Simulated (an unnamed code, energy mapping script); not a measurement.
# Spin model of NaFeO2 from collinear orders

How strongly do the moments of NaFeO2 couple under PBEsol+U (5.4 eV)? The plan is to run several orders and fit a Heisenberg model.

Program: the unnamed code. Level of theory: PBEsol with U = 5.4 eV on Fe d, ortho-atomic projectors, SCF threshold 1e-09 eV, JTH files; plane waves, U on orthogonalised atomic orbitals unless named otherwise, collinear spin, no spin–orbit coupling. Results are calculated unless marked as measured.

The database entry behind the starting cell differs from later determinations by our own check (an axis about 1.0 % short against later determinations), so it need not match the best structure at ambient conditions.

### Step 1. Starting point

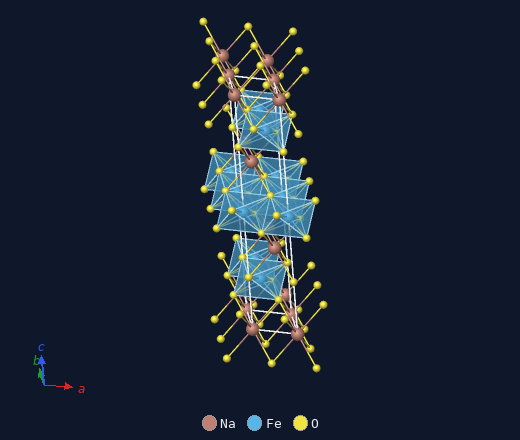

Start, viewed slightly off an axis; sodium pink, iron blue, oxygen yellow. 1×2×1 cells are drawn. This picture shows the conventional cell, with its axes. Some periodic images of atoms are drawn too.

A Hubbard U penalises fractional filling of the shell. It raises the cost of virtual hops to the neighbours, so couplings that rest on such hops usually weaken. Settings are also changed on purpose: SCF threshold 1e-09 eV, JTH files.

### Step 2. Seed run in the crystal's own cell

A corrected shell can settle in several orbital fillings. One parallel run, with an occupation width a fifth wider than the orders use, therefore is to supply the occupation matrices.

Input file input.yaml:

```yaml
crystal:
  lattice:
    - [1.509368872, 0.871434525, 5.311356463]
    - [-1.509368872, 0.871434525, 5.311356463]
    - [0.0, -1.742869049, 5.311356463]
  atoms:
    - { symbol: Na, position: [0.0, 0.0, 0.0] }
    - { symbol: Fe, position: [0.5, 0.5, 0.5], spin: 4.0 }
    - { symbol: O, position: [0.778, 0.778, 0.778] }
    - { symbol: O, position: [0.222, 0.222, 0.222] }
magnetization:
  spin_polarized: true
kpoints:
  mp_grid: { grid: [10, 10, 10] }
hamiltonian:
  xc: pbesol
  hubbard:
    sites: [{ species: Fe, l: d, u_eff: 5.4 }]
    projectors: ortho-atomic
  pseudopotentials: { kind: paw, source: jth }
scf:
  occupations: { method: fermi_dirac, width: 0.06 }
  convergence: { dr2_threshold: 1.0e-09 }
output:
  eigenvalues: true
```

Run with:

```sh
dft run input.yaml --threads 4 --pin off --max-ram 8192MiB --backend cpu --events-out ev --progress --plain --runs-dir out
```

Output:

```text
Error: inconsistent input (hamiltonian.pseudopotentials.source, hamiltonian.xc, hamiltonian.pseudopotentials.xc_functional): this build's library has no table of `source: jth` for `kind: paw` and the PBEsol files: it has one for `kind: paw` and the PBE files, or for `kind: paw` and the LDA files. Leave `source` out
```

Wall time 0.03 s (4 threads of Arm Neoverse V1, shared host); peak memory 0.037 GiB.

The program refused the input before any cycle.

The program's message: “Error: inconsistent input (hamiltonian.pseudopotentials.source, hamiltonian.xc, hamiltonian.pseudopotentials.xc_functional): this build's library has no table of `source: jth` for `kind: paw` and the …”

No matrices came of it, so the orders below start without them.

### Step 3. Parallel start in cell A (8 atoms)

Each cell gets its own parallel run on the same mesh, so that most of the mesh error cancels in the differences.

input.yaml, the sections that differ from step 2:

```yaml
crystal:
  lattice:
    - [-1.509368872, 2.614303574, 0.0]
    - [-4.528106616, -2.614303574, 0.0]
    - [1.509368872, 0.871434525, 5.311356463]
  atoms:
    - { symbol: Na, position: [0.5, 0.5, 0.0] }
    - { symbol: Na, position: [0.0, 0.0, 0.0] }
    - { symbol: Fe, position: [0.5, 0.0, 0.5], spin: 4.0 }
    - { symbol: Fe, position: [0.0, 0.5, 0.5], spin: 4.0 }
    - { symbol: O, position: [0.5, 0.278, 0.334] }
    - { symbol: O, position: [0.0, 0.778, 0.334] }
    - { symbol: O, position: [0.5, 0.722, 0.666] }
    - { symbol: O, position: [0.0, 0.222, 0.666] }
kpoints:
  mp_grid: { grid: [9, 5, 5] }
scf:
  occupations: { method: fermi_dirac, width: 0.05 }
  convergence: { dr2_threshold: 1.0e-09 }
# magnetization, hamiltonian, output: as in step 2
```

Output:

```text
Error: inconsistent input (hamiltonian.pseudopotentials.source, hamiltonian.xc, hamiltonian.pseudopotentials.xc_functional): this build's library has no table of `source: jth` for `kind: paw` and the PBEsol files: it has one for `kind: paw` and the PBE files, or for `kind: paw` and the LDA files. Leave `source` out
```

It took 0.03 s on 4 threads; peak memory 0.037 GiB.

The program refused the input before any cycle.

The program's message: “Error: inconsistent input (hamiltonian.pseudopotentials.source, hamiltonian.xc, hamiltonian.pseudopotentials.xc_functional): this build's library has no table of `source: jth` for `kind: paw` and the …”

### Step 4. Order 2: parallel, cell B of 12 atoms

The parallel order again, as the reference for this cell.

input.yaml, the sections that differ from step 3:

```yaml
crystal:
  lattice:
    - [-4.528106616, -2.614303574, 0.0]
    - [-4.528106616, 2.614303574, 0.0]
    - [-1.509368872, -0.871434525, -5.311356463]
  atoms:
    - { symbol: Na, position: [0.666666667, 0.666666667, 0.0] }
    - { symbol: Na, position: [0.333333333, 0.333333333, 0.0] }
    - { symbol: Na, position: [0.0, 0.0, 0.0] }
    - { symbol: Fe, position: [0.166666667, 0.666666667, 0.5], spin: 4.0 }
    - { symbol: Fe, position: [0.833333333, 0.333333333, 0.5], spin: 4.0 }
    - { symbol: Fe, position: [0.5, 0.0, 0.5], spin: 4.0 }
    - { symbol: O, position: [0.444666667, 0.666666667, 0.666] }
    - { symbol: O, position: [0.111333333, 0.333333333, 0.666] }
    - { symbol: O, position: [0.778, 0.0, 0.666] }
    - { symbol: O, position: [0.888666667, 0.666666667, 0.334] }
    - { symbol: O, position: [0.555333333, 0.333333333, 0.334] }
    - { symbol: O, position: [0.222, 0.0, 0.334] }
kpoints:
  mp_grid: { grid: [6, 6, 5] }
# magnetization, hamiltonian, scf, output: as in step 3
```

Output:

```text
Error: inconsistent input (hamiltonian.pseudopotentials.source, hamiltonian.xc, hamiltonian.pseudopotentials.xc_functional): this build's library has no table of `source: jth` for `kind: paw` and the PBEsol files: it has one for `kind: paw` and the PBE files, or for `kind: paw` and the LDA files. Leave `source` out
```

Wall time 0.03 s (4 threads); peak memory 0.037 GiB.

The input was rejected at the start.

The program's message: “Error: inconsistent input (hamiltonian.pseudopotentials.source, hamiltonian.xc, hamiltonian.pseudopotentials.xc_functional): this build's library has no table of `source: jth` for `kind: paw` and the …”

### Step 5. Run 3 (parallel; cell C, 8 atoms)

The parallel order again, as the reference for this cell.

input.yaml, the sections that differ from step 4:

```yaml
crystal:
  lattice:
    - [-3.018737744, 0.0, 0.0]
    - [0.0, 5.228607148, 0.0]
    - [1.509368872, -0.871434525, -5.311356463]
  atoms:
    - { symbol: Na, position: [0.0, 0.0, 0.0] }
    - { symbol: Na, position: [0.5, 0.5, 0.0] }
    - { symbol: Fe, position: [0.25, 0.75, 0.5], spin: 4.0 }
    - { symbol: Fe, position: [0.75, 0.25, 0.5], spin: 4.0 }
    - { symbol: O, position: [0.833, 0.611, 0.666] }
    - { symbol: O, position: [0.333, 0.111, 0.666] }
    - { symbol: O, position: [0.667, 0.889, 0.334] }
    - { symbol: O, position: [0.167, 0.389, 0.334] }
kpoints:
  mp_grid: { grid: [9, 5, 9] }
# magnetization, hamiltonian, scf, output: as in step 4
```

Output:

```text
Error: inconsistent input (hamiltonian.pseudopotentials.source, hamiltonian.xc, hamiltonian.pseudopotentials.xc_functional): this build's library has no table of `source: jth` for `kind: paw` and the PBEsol files: it has one for `kind: paw` and the PBE files, or for `kind: paw` and the LDA files. Leave `source` out
```

Elapsed: 0.03 s, on 4 threads; peak memory 0.037 GiB.

The input was rejected at the start.

The program's message: “Error: inconsistent input (hamiltonian.pseudopotentials.source, hamiltonian.xc, hamiltonian.pseudopotentials.xc_functional): this build's library has no table of `source: jth` for `kind: paw` and the …”

### Step 6. Order 4: parallel, cell D of 8 atoms

A new cell needs its own zero of energy.

input.yaml, the sections that differ from step 5:

```yaml
crystal:
  lattice:
    - [1.509368872, -2.614303574, 0.0]
    - [3.018737744, 0.0, 0.0]
    - [1.509368872, -0.871434524, 10.622712926]
  atoms:
    - { symbol: Na, position: [0.0, 0.0, 0.0] }
    - { symbol: Na, position: [0.5, 0.5, 0.5] }
    - { symbol: Fe, position: [0.75, 0.75, 0.75], spin: 4.0 }
    - { symbol: Fe, position: [0.25, 0.25, 0.25], spin: 4.0 }
    - { symbol: O, position: [0.611, 0.611, 0.167] }
    - { symbol: O, position: [0.111, 0.111, 0.667] }
    - { symbol: O, position: [0.889, 0.889, 0.333] }
    - { symbol: O, position: [0.389, 0.389, 0.833] }
kpoints:
  mp_grid: { grid: [10, 10, 10] }
# magnetization, hamiltonian, scf, output: as in step 5
```

Output:

```text
Error: inconsistent input (hamiltonian.pseudopotentials.source, hamiltonian.xc, hamiltonian.pseudopotentials.xc_functional): this build's library has no table of `source: jth` for `kind: paw` and the PBEsol files: it has one for `kind: paw` and the PBE files, or for `kind: paw` and the LDA files. Leave `source` out
```

Wall time 0.03 s (4 threads); peak memory 0.037 GiB.

The program refused the input before any cycle.

The program's message: “Error: inconsistent input (hamiltonian.pseudopotentials.source, hamiltonian.xc, hamiltonian.pseudopotentials.xc_functional): this build's library has no table of `source: jth` for `kind: paw` and the …”

### Step 7. Parallel start in cell E (12 atoms)

A new cell needs its own zero of energy.

input.yaml, the sections that differ from step 6:

```yaml
crystal:
  lattice:
    - [-3.018737744, 0.0, 0.0]
    - [-1.509368872, 0.871434525, 5.311356463]
    - [-1.509368872, 7.842910722, 0.0]
  atoms:
    - { symbol: Na, position: [0.0, 0.0, 0.0] }
    - { symbol: Na, position: [0.333333333, 0.0, 0.333333333] }
    - { symbol: Na, position: [0.666666667, 0.0, 0.666666667] }
    - { symbol: Fe, position: [0.333333333, 0.5, 0.833333333], spin: 4.0 }
    - { symbol: Fe, position: [0.666666667, 0.5, 0.166666667], spin: 4.0 }
    - { symbol: Fe, position: [0.0, 0.5, 0.5], spin: 4.0 }
    - { symbol: O, position: [0.962666667, 0.334, 0.740666667] }
    - { symbol: O, position: [0.296, 0.334, 0.074] }
    - { symbol: O, position: [0.629333333, 0.334, 0.407333333] }
    - { symbol: O, position: [0.704, 0.666, 0.926] }
    - { symbol: O, position: [0.037333333, 0.666, 0.259333333] }
    - { symbol: O, position: [0.370666667, 0.666, 0.592666667] }
kpoints:
  mp_grid: { grid: [9, 9, 9] }
# magnetization, hamiltonian, scf, output: as in step 6
```

Output:

```text
Error: inconsistent input (hamiltonian.pseudopotentials.source, hamiltonian.xc, hamiltonian.pseudopotentials.xc_functional): this build's library has no table of `source: jth` for `kind: paw` and the PBEsol files: it has one for `kind: paw` and the PBE files, or for `kind: paw` and the LDA files. Leave `source` out
```

Run time: 0.03 s. Hardware: 4 threads; peak memory 0.037 GiB.

The program refused the input before any cycle.

The program's message: “Error: inconsistent input (hamiltonian.pseudopotentials.source, hamiltonian.xc, hamiltonian.pseudopotentials.xc_functional): this build's library has no table of `source: jth` for `kind: paw` and the …”

### Step 8. Mapping onto a Heisenberg model

Each energy difference is a sum of couplings weighted by the pairs that the order reverses. A few near shells are fitted to the differences by least squares. Energies are those extrapolated to zero occupation width, not the free energies F.

No pair of orders in one cell converged with its signs kept, so no coupling can be fitted.

### Step 9. What came out

```
couplings : not obtained
```

The program refused these inputs, so nothing was computed.

[Logs and program files are shortened in this print: banners, set-up blocks, solver, clock and traceback lines can be left out without a mark of their own.]

[Logs are printed without paths, hosts, clocks, repeated set-up lines and the standing remarks that a program may print on its own settings, such as how far it seeks lower states.]

[Hosts, paths, dates, database ids (printed as entryN), source tags and the programs' standing remarks are cut or masked in the printed files.]

[Where a cell is said to come from a database of computed structures, the database is the Materials Project.]
